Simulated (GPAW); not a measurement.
# Monolayer TaSeS: surface electronic structure, part 5 of 7

Aim: the bands that angle-resolved photoemission would see on monolayer TaSeS, and the vacuum level. Spin–orbit coupling is left out of the bands unless a step names it.

GPAW 26.7.0; DFT, PBEsol, PAW datasets of GPAW, plane waves, scalar-relativistic.

So far, work function, upper face (eV): step 3 (relaxation) 5.05; step 4 (bands by layer) 5.05.

## (6) Before relaxation

System of this step: TaSeS. The cell holds 3 atoms: 1 S, 1 Ta and 1 Se. Cell: a = 3.433 Å, b = 3.433 Å, c = 18.210 Å, α = 90.0°, β = 90.0°, γ = 120.0°. It derives from TaSeS. How the cell was made: sheets cut from a layered crystal; 1 sheet. Regions: L1, 1 atom (1 S); L2, 1 atom (1 Ta); L3, 1 atom (1 Se). Vacuum lies along c.

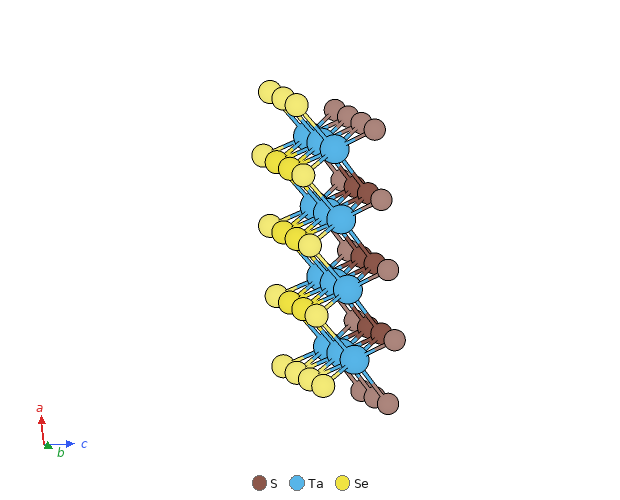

The cell of this step (sulfur brown, tantalum blue, selenium yellow). 3×2×1 cells are drawn. Some periodic images of atoms are drawn too.

The unrelaxed cell shows how much of the result comes from relaxation.

File run.py:

```python
import json
import numpy as np
from ase import Atoms
from ase.parallel import paropen
from gpaw import GPAW, PW, FermiDirac, Mixer, MixerDif, setup_paths

setup_paths.insert(0, '.')
atoms = Atoms(['S', 'Ta', 'Se'],
              cell=[[3.433328, 0.0, 0.0], [-1.716664, 2.973349, 0.0], [0.0, 0.0, 18.210132]],
              scaled_positions=[[0.333333, 0.666667, 0.588141], [0.0, 0.0, 0.505586], [0.666667, 0.333333, 0.411859]],
              pbc=(True, True, False),
              magmoms=[0.0, -0.6, 0.0])
params = dict(mode=PW(420),
              xc='PBEsol',
              kpts={'size': (12, 12, 1), 'gamma': True},
              occupations=FermiDirac(0.05),
              nbands=-8,
              maxiter=200,
              txt='gs.txt',
              mixer=MixerDif(0.05, 8, 80),
              poissonsolver={'dipolelayer': 'xy'})
atoms.calc = calc = GPAW(**params)
atoms.get_potential_energy()
ef = calc.get_fermi_level()
nk, ns = len(calc.get_ibz_k_points()), calc.get_number_of_spins()
out = dict(free=atoms.get_potential_energy(force_consistent=True), ef=ef, nel=calc.get_number_of_electrons(), cell=atoms.cell[:], frac=atoms.get_scaled_positions(wrap=False),
           eig=[[calc.get_eigenvalues(k, s) for k in range(nk)] for s in range(ns)], forces=atoms.get_forces(apply_constraint=False), moments=atoms.get_magnetic_moments())
out['v'] = calc.get_electrostatic_potential().mean(axis=(0, 1))
out['site_potential'] = calc.get_atomic_electrostatic_potentials()
dos = calc.dos(shift_fermi_level=False)
e = ef + np.arange(-30, 12, 0.05)
out['e'], out['dos'] = e - ef, dos.raw_dos(e, width=0.15)
kpts = [[0.333333, 0.333333, 0.0], [0.316667, 0.316667, 0.0], [0.3, 0.3, 0.0], [0.283333, 0.283333, 0.0], ..., [0.35, 0.3, 0.0]]  # list cut here
bands = calc.fixed_density(kpts=kpts, symmetry='off', txt='bands.txt', convergence={'bands': -2})
out['band_e'] = [[bands.get_eigenvalues(k, s) for k in range(len(kpts))] for s in range(ns)]
bands.write('bands.gpw', mode='all')
with paropen('out.json', 'w') as f:
    json.dump(out, f, default=lambda a: a.tolist())
```

Run with:

```sh
> gpaw-setup -f PBEsol S > setup.log
> gpaw-setup -f PBEsol Ta > setup.log
> gpaw-setup -f PBEsol Se > setup.log
> OMP_NUM_THREADS=1 mpirun -n 4 gpaw python run.py > run.log
```

Numbers of over 12 decimals in the logs are rounded to 6 here.

Output:

```text
__  _  _
 | _ |_)|_||  |
 |__||  | ||/\| - 26.7.0

units:  Angstrom and eV
cores:  4
OpenMP: True

Versions:

Paths:

Git-hashes:

OMP_NUM_THREADS: 1

Environment variables:
  GPAW_CPUPY:          False
  GPAW_DEBUG:          False
  GPAW_MPI_BACKEND:    cgpaw
  GPAW_MPI_OPTIONS:    None
  GPAW_NO_C_EXTENSION: False
  GPAW_NO_GPU_MPI:     False
  GPAW_TRACE:          False
  GPAW_USE_GPUS:       False

Input parameters:
  mode=PW(ecut=420.0),
  kpts=MonkhorstPack(size=(12, 12, 1), gamma=True),
  maxiter=200,
  mixer=Pulay(name='pulay', nmaxold=8, beta=0.05, weight=80, sigma=0.015, g_ss=None),
  nbands=-8,
  occupations=Occupations(name='fermi-dirac', width=0.05, fixmagmom=False),
  poissonsolver=PoissonSolver(dipolelayer='xy'),
  xc=XC(name='PBEsol')

Diagonalizing LCAO Hamiltonian
Converting LCAO to pw mode

         S

       Ta

            Se

Atoms  # Å, Bohr magnetons
|   | symbol |         x |        y |         z |    initial magnetic moments |
|---|--------|-----------|----------|-----------|-----------------------------|
| 0 |      S | -0.000002 | 1.982234 | 10.710125 | ( 0.0000,  0.0000,  0.0000) |
| 1 |     Ta |  0.000000 | 0.000000 |  9.206788 | ( 0.0000,  0.0000, -0.6000) |
| 2 |     Se |  1.716666 | 0.991115 |  7.500007 | ( 0.0000,  0.0000,  0.0000) |

Unit cell  # Å
| periodic |         x |        y |         z |   lengths |     angles |
|----------|-----------|----------|-----------|-----------|------------|
|      yes |  3.433328 | 0.000000 |  0.000000 |  3.433328 |  90.000000 |
|      yes | -1.716664 | 2.973349 |  0.000000 |  3.433328 |  90.000000 |
|       no |  0.000000 | 0.000000 | 18.210132 | 18.210132 | 120.000002 |

Number of symmetries: 1
Symmetry operations  # r_c * U_cc + t_c -> r_c
|   | kind |            matrix            |
|---|------|------------------------------|
| 0 |  E   |  1, 0, 0,  0, 1, 0,  0, 0, 1 |

BZ-sampling:
  Number of BZ points: 144
  Number of IBZ points: 74

  Monkhorst-Pack size: [12, 12, 1]
  Monkhorst-Pack shift: [0.041667, 0.041667, 0.0]

K-points  # in reciprocal-cell coordinates
|     |                                coordinates |     weight |
|-----|--------------------------------------------|------------|
|   0 | ( -0.00000000,  -0.00000000,   0.00000000) | 0.00694444 |
|   1 | ( -0.00000000,   0.08333333,   0.00000000) | 0.01388889 |
|   2 | ( -0.00000000,   0.16666667,   0.00000000) | 0.01388889 |
|   3 | ( -0.00000000,   0.25000000,   0.00000000) | 0.01388889 |
|   4 | ( -0.00000000,   0.33333333,   0.00000000) | 0.01388889 |
|   5 | ( -0.00000000,   0.41666667,   0.00000000) | 0.01388889 |
|   6 | ( -0.00000000,   0.50000000,   0.00000000) | 0.00694444 |
|   7 | (  0.08333333,  -0.41666667,   0.00000000) | 0.01388889 |
|   8 | (  0.08333333,  -0.33333333,   0.00000000) | 0.01388889 |
|   9 | (  0.08333333,  -0.25000000,   0.00000000) | 0.01388889 |
| ... |                                            |            |
|  73 | (  0.50000000,   0.50000000,   0.00000000) | 0.00694444 |

Plane wave coefficients: 3660
Cutoff: 420.0 eV

Spin-components: 2 (collinear spins)
Bands:           21
Projectors:      16
Spin-degeneracy: 1
Datatype:        complex128

  Storage: CPU
  Wave functions: 178_473_792 bytes (44_618_448 per core)
  Projectors: 118_982_528 bytes (29_745_632 per core)

Parallelization:
  kpt:    4
  domain: 1
  band:   1

Density:
  Valence electrons: 25.0
  Components: 2
  Grid points: [18 18 90]
  Charge: 0.0  # |e|

Potential:
  Grid points: [18 18 90]

species:
  S:
    name:    Sulfur
    Z:       16.0
    valence: 6
    core:    10
    charge:  0.0  # [|e|]
    compensation charges:
      type: gauss
      rc: 0.24  # [Å]
      lmax: 2
    cutoffs:
      filter: 1.77  # [Å]
      core: 1.66  # [Å]
    projectors
    | kind |    occ | energy [eV] | rcut [Å] |
    |------|--------|-------------|----------|
    |   3s |  2.000 |     -17.192 |    0.974 |
    |   3p |  4.000 |      -6.978 |    0.979 |
    |    s |        |      10.020 |    0.974 |
    |    p |        |      20.234 |    0.979 |
    |    d |        |       0.000 |    0.900 |

    Using partial waves for S as LCAO basis

  Ta:
    name:    Tantalum
    Z:       73.0
    valence: 13
    core:    60
    charge:  0.0  # [|e|]
    compensation charges:
      type: gauss
      rc: 0.42  # [Å]
      lmax: 2
    cutoffs:
      filter: 2.36  # [Å]
      core: 3.45  # [Å]
    projectors
    | kind |    occ | energy [eV] | rcut [Å] |
    |------|--------|-------------|----------|
    |   5s |  2.000 |     -72.818 |    1.365 |
    |   6s |  2.000 |      -5.457 |    1.365 |
    |   5p |  6.000 |     -39.444 |    1.349 |
    |   6p |  0.000 |      -1.369 |    1.349 |
    |   5d |  3.000 |      -3.632 |    1.307 |
    |    d |        |      23.579 |    1.307 |

    Using partial waves for Ta as LCAO basis

  Se:
    name:    Selenium
    Z:       34.0
    valence: 6
    core:    28
    charge:  0.0  # [|e|]
    compensation charges:
      type: gauss
      rc: 0.27  # [Å]
      lmax: 2
    cutoffs:
      filter: 1.77  # [Å]
      core: 2.67  # [Å]
    projectors
    | kind |    occ | energy [eV] | rcut [Å] |
    |------|--------|-------------|----------|
    |   4s |  2.000 |     -17.281 |    0.847 |
    |   4p |  4.000 |      -6.511 |    1.005 |
    |    s |        |       9.930 |    0.847 |
    |    p |        |      20.700 |    1.005 |
    |    d |        |       0.000 |    0.847 |

    Using partial waves for Se as LCAO basis

Reference energy: -500944.671244  # eV

eigensolver:
  PPCG
  Converge bands: occupied
  niter=2

density mixing:
  Pulay-Mixer
  Linear mixing parameters: 0.05
  Old densities: 8
  Fourier metric: weight=80, sigma=0.015

occupation numbers:
  Fermi-Dirac:
    width: 0.0500  # eV

<gpaw.new.pw.poisson.DipoleLayerPWPoissonSolver object at 0x472dec98aab0>
xc functional:
  name: PBEsol with 2 nearest neighbor stencil

Initialization done in: 2.162 s

convergence criteria:
- Maximum [total energy] change in last 3 cyles: 0.0005 eV / valence electron
- Maximum integral of absolute [dens]ity change: 0.0001 electrons / valence electron
- Maximum integral of absolute [eigenst]ate change: 4e-08 eV^2 / valence electron
maximum number of iterations: 200

SCF iterations
|iter     |     time |      energy | eigst |  dens |  magmom |
|---------|----------|-------------|-------|-------|---------|
|iter:   1|       0s |  -21.922012 | +0.11 |       |  -0.5989|
|iter:   2|       6s |  -21.849677 | -1.38 | -1.06 |  -0.5782|
|iter:   3|      11s |  -21.581828 | -1.67 | -1.10 |  -0.4761|
|iter:   4|      17s |  -21.550589 | -2.62 | -1.29 |  -0.4406|
|iter:   5|      22s |  -21.519860 | -2.45 | -1.35 |  -0.3587|
|iter:   6|      28s |  -21.521357 | -2.88 | -1.51 |  -0.2786|
|iter:   7|      33s |  -21.559644 | -2.37 | -1.69 |  -0.1367|
|iter:   8|      39s |  -21.523960 | -2.55 | -1.73 |  -0.1349|
|iter:   9|      44s |  -21.524016 | -3.86 | -2.27 |  -0.1198|
|iter:  10|      50s |  -21.524632c| -4.30 | -2.35 |  -0.0821|
|iter:  11|      55s |  -21.524752c| -5.05 | -2.62 |  -0.0747|
|iter:  12|      61s |  -21.525224c| -4.94 | -2.67 |  -0.0415|
|iter:  13|      66s |  -21.525347c| -5.41 | -2.94 |  -0.0270|
|iter:  14|      72s |  -21.525427c| -5.48 | -3.07 |  -0.0120|
|iter:  15|      77s |  -21.525445c| -5.87 | -3.40 |  -0.0036|
|iter:  16|      83s |  -21.525447c| -6.85 | -3.80 |  -0.0022|
|iter:  17|      88s |  -21.525447c| -7.33 | -3.92 |  -0.0013|
|iter:  18|      94s |  -21.525448c| -7.49c| -4.07c|  -0.0008|

Converged in 18 steps
SCF loop duration: 98.564 s (5.476 s/step)
Energy contributions relative to reference atoms: (reference = -500944.671244)

Energy contributions:
  Kinetic:          13.491963
  Coulomb:         -16.246816
  Zero:             -0.265580
  External:          0.000000
  Xc:              -18.498059
  Entropy:          -0.013912
  Spinorbit:         0.000000
  ----------------------------
  Free energy:     -21.532404
  Extrapolated:    -21.525448

dipole moment: (-5.656502, -10.988148, -0.022666)  # |e|*Ang

Total magnetic moment: (0.000000, 0.000000, -0.000759)

Local magnetic moments
|        x |        y |         z |
|----------|----------|-----------|
| 0.000000 | 0.000000 | -0.000035 |  # S    0
| 0.000000 | 0.000000 | -0.000443 |  # Ta   1
| 0.000000 | 0.000000 |  0.000057 |  # Se   2

Fermi level: -0.652
Eigenvalues  # (at kpt = [-0.000, -0.000, 0.000])
| band index |      eig [eV] | occ [0-1] |      eig [eV] | occ [0-1] |
|------------|---------------|-----------|---------------|-----------|
|          0 |       -69.355 |     1.000 |       -69.355 |     1.000 |
|        ... |               |           |               |           |
|          4 |       -15.253 |     1.000 |       -15.253 |     1.000 |
|          5 |       -13.998 |     1.000 |       -13.998 |     1.000 |
|          6 |        -6.722 |     1.000 |        -6.723 |     1.000 |
|          7 |        -4.152 |     1.000 |        -4.152 |     1.000 |
|          8 |        -4.152 |     1.000 |        -4.152 |     1.000 |
|          9 |        -3.255 |     1.000 |        -3.255 |     1.000 |
|         10 |        -0.961 |     0.998 |        -0.960 |     0.998 |
|         11 |        -0.961 |     0.998 |        -0.960 |     0.998 |
|         12 |        -0.526 |     0.075 |        -0.527 |     0.076 |
|         13 |        -0.526 |     0.075 |        -0.527 |     0.076 |
|         14 |        -0.384 |     0.005 |        -0.385 |     0.005 |
|         15 |         3.235 |     0.000 |         3.235 |     0.000 |
|         16 |         3.235 |     0.000 |         3.235 |     0.000 |
|         17 |         3.314 |     0.000 |         3.313 |     0.000 |
|         18 |         4.094 |     0.000 |         4.093 |     0.000 |
|         19 |         4.275 |     0.000 |         4.275 |     0.000 |
|         20 |         4.728 |     0.000 |         4.728 |     0.000 |

No gap
No difference between direct/indirect transitions
vacuum-level: 4.232  # V
Workfunctions: 5.085, 4.683 eV (top, bottom)

Forces  # eV/Ang
|        x |        y |        z |
|----------|----------|----------|
|  0.00002 | -0.00001 | -0.49871 |  # S    0
| -0.00000 |  0.00000 | -0.00290 |  # Ta   1
| -0.00001 |  0.00000 |  0.50267 |  # Se   2

Force computation time: 0.266  # s

timing:  # [seconds]
  Total:  146.303  # ━━━━━━━━━━━━━━━━━━━━━━━━━━━━━━━━━━━━━━━━━━━━━━━━━━━━━━━━
  Init:     1.741  # ╸
  SCF:     98.564  # ━━━━━━━━━━━━━━━━━━━━━━━━━━━━━━━━━━━━━╸
  Forces:   0.266  #

Max RSS: 336.766  # MiB
```

Run time: 2.5 min. Hardware: 4 MPI ranks of Arm Neoverse V1, shared host; 9.9 min of CPU time.

This step gave:

- free energy: -21.53 eV
- Fermi energy: -0.6515 eV
- work function, upper face: 5.085 eV
- work function, lower face: 4.683 eV
- DOS at the Fermi level: 1.725 states/eV/cell

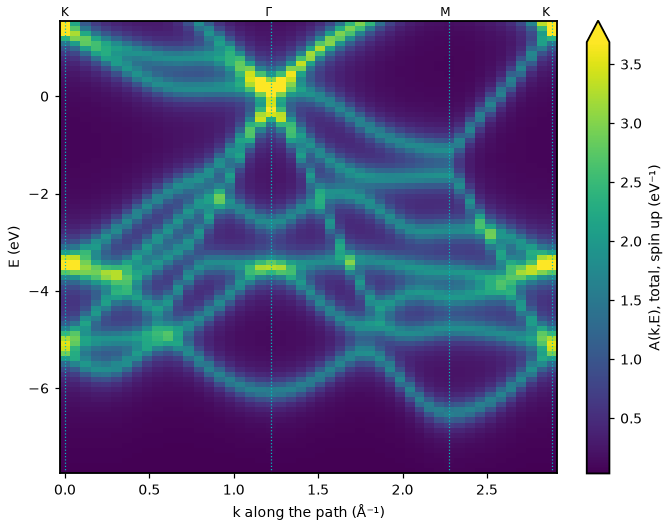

A(k,E), total, spin up over k along the path and E. Zero: Fermi level.

Peaks of A(k,E) at the labelled points: for each region the eleven nearest the zero at most, each over 6 % of that point's highest, and the highest may be left out; weight and spread sum the levels within three half widths or 0.3 eV, so near peaks share levels. Peaks of the spectral function, the first 40 of 58 rows:

```
point  weight on  E (eV)  A (1/eV)  weight near the peak  rms spread of levels (eV)
    K      total    -5.1     7.066                     6                      0.137
    K      total   -3.44     9.453                     6                      0.033
    K      total     1.4     8.908                     6                      0.056
    K        top   -5.16     2.672                 1.919                      0.085
    K        top   -3.46     2.975                 1.901                      0.036
    K        top    1.42     1.296                 0.854                      0.049
    K     middle   -5.02     0.866                  0.69                       0.13
    K     middle   -3.44     1.585                 1.007                      0.033
    K     middle     1.4     4.136                 2.816                      0.058
    K     bottom   -4.96     2.009                 1.668                      0.161
    K     bottom   -3.42     3.101                  1.93                      0.014
    K     bottom    1.44     1.491                 0.953                      0.033
    Γ      total   -6.08     3.246                     2                          0
    Γ      total    -3.5     6.596                     4                          0
    Γ      total    -2.6     3.599                     2                          0
    Γ      total    -0.3     7.932                    10                      0.242
    Γ      total    0.14     9.715                    10                      0.242
    Γ        top   -6.08      0.89                 0.548                          0
    Γ        top    -3.5     1.988                 1.212                          0
    Γ        top    -2.6     0.936                 0.513                          0
    Γ        top    -0.3     2.257                 2.303                      0.265
    Γ        top     0.2     1.756                 2.303                      0.265
    Γ     middle   -6.08      1.21                 0.751                          0
    Γ     middle    -3.5     1.999                 1.235                          0
    Γ     middle   -2.62     0.417                 0.187                          0
    Γ     middle    0.14     3.267                 2.322                      0.136
    Γ     bottom   -6.08     0.677                 0.418                          0
    Γ     bottom    -3.5     0.679                 0.379                          0
    Γ     bottom    -2.6     1.218                 0.727                          0
    Γ     bottom    -0.3     2.954                 2.427                      0.231
    M      total   -6.52      3.28                     2                          0
    M      total   -4.78     3.646                     2                          0
    M      total   -4.12      3.97                     4                       0.27
    M      total    -3.6     3.905                     4                       0.27
    M      total   -2.76     3.613                     2                          0
    M      total   -1.64     3.742                     4                      0.276
    M      total    -1.1      3.67                     4                      0.276
    M        top   -6.52     0.957                 0.581                          0
    M        top   -4.78     1.209                  0.66                          0
    M        top   -4.12     1.407                 1.527                      0.269
```

From the Fermi level. Planar mean, electrostatic potential against z:

```
z (Å)  planar mean, electrostatic potential (eV)
    0                                       4.88
    1                                       4.68
    2                                       4.68
    3                                       4.68
    4                                       4.68
    5                                       4.66
    6                                       4.16
    7                                      -5.61
    8                                      -7.82
    9                                      -17.9
   10                                      -6.88
   11                                      -9.44
   12                                       4.36
   13                                       5.06
   14                                       5.08
   15                                       5.08
   16                                       5.08
   17                                       5.08
   18                                       5.00
```

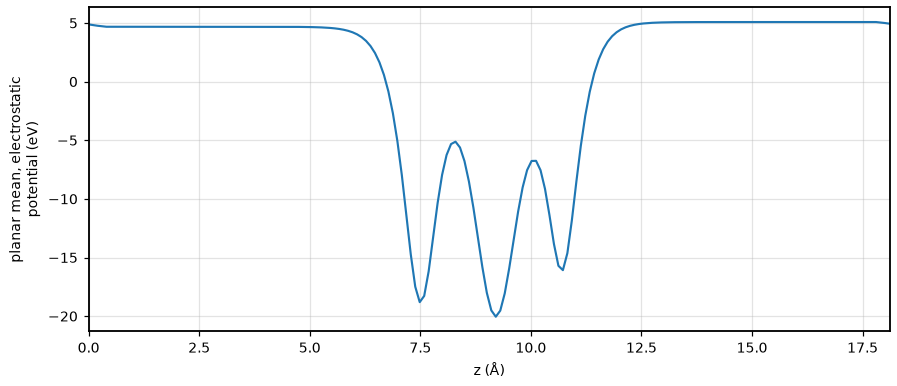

Planar mean, electrostatic potential against z.

The DOS has structure finer than the step of the table below, so its rows give means over 1 eV, whole bins alone (the curve runs from -15.9 to 4.6 eV). Peaks (eV: height): -13.1: 4.89, -4.9: 4.59, -3.6: 5.03, -2.7: 3.04, -2.3: 3.28, 2.1: 2.91, 2.5: 2.67.

DOS against E, zero at the Fermi level; means over each step:

```
E (eV)  DOS (states/eV/cell)
   -15                0.0611
   -14                 0.695
   -13                  3.22
   -12                0.0267
   -11                     0
   -10                     0
    -9                     0
    -8                     0
    -7                0.0388
    -6                  1.24
    -5                  2.51
    -4                  3.27
    -3                  2.58
    -2                  1.98
    -1                 0.769
     0                  1.38
     1                  1.73
     2                  2.05
     3                  1.62
     4                  2.20
```

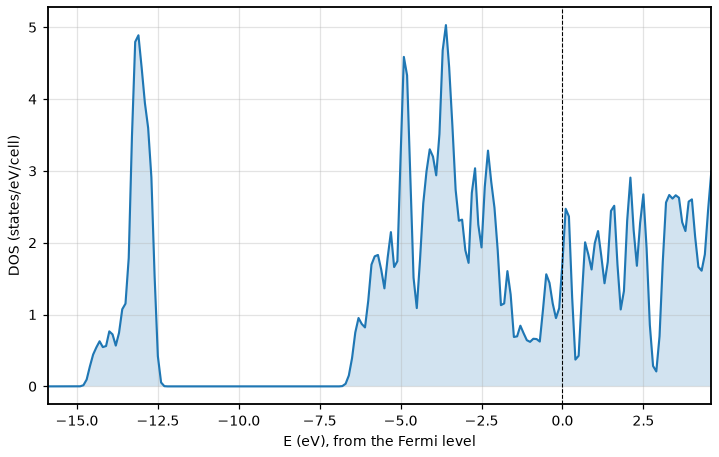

DOS against E.

Levels are drawn here with a half width of 0.2 eV, so heights of A(k,E) don't compare between steps with other widths.

Side by side:

```
                               quantity  this run  base run  difference
         work function, upper face (eV)    5.0847     5.052      0.0327
         work function, lower face (eV)    4.6825    4.6784     0.00410
DOS at the Fermi level (states/eV/cell)     1.725     1.687      0.0380
```

One result that differs is the work function, upper face, 5.08 eV against 5.05 eV.

[end of part 5 of 7]

[Logs are printed without paths, hosts, clocks, repeated set-up lines and the standing remarks that a program may print on its own settings, such as how far it seeks lower states.]

[Hosts, paths, dates, database ids (printed as entryN), source tags and the programs' standing remarks are cut or masked in the printed files.]

[Maps of the electrostatic potential energy from the unnamed code leave out the sawtooth potential of an applied field or a dipole correction, so their vacuum need not be flat; work functions include it.]
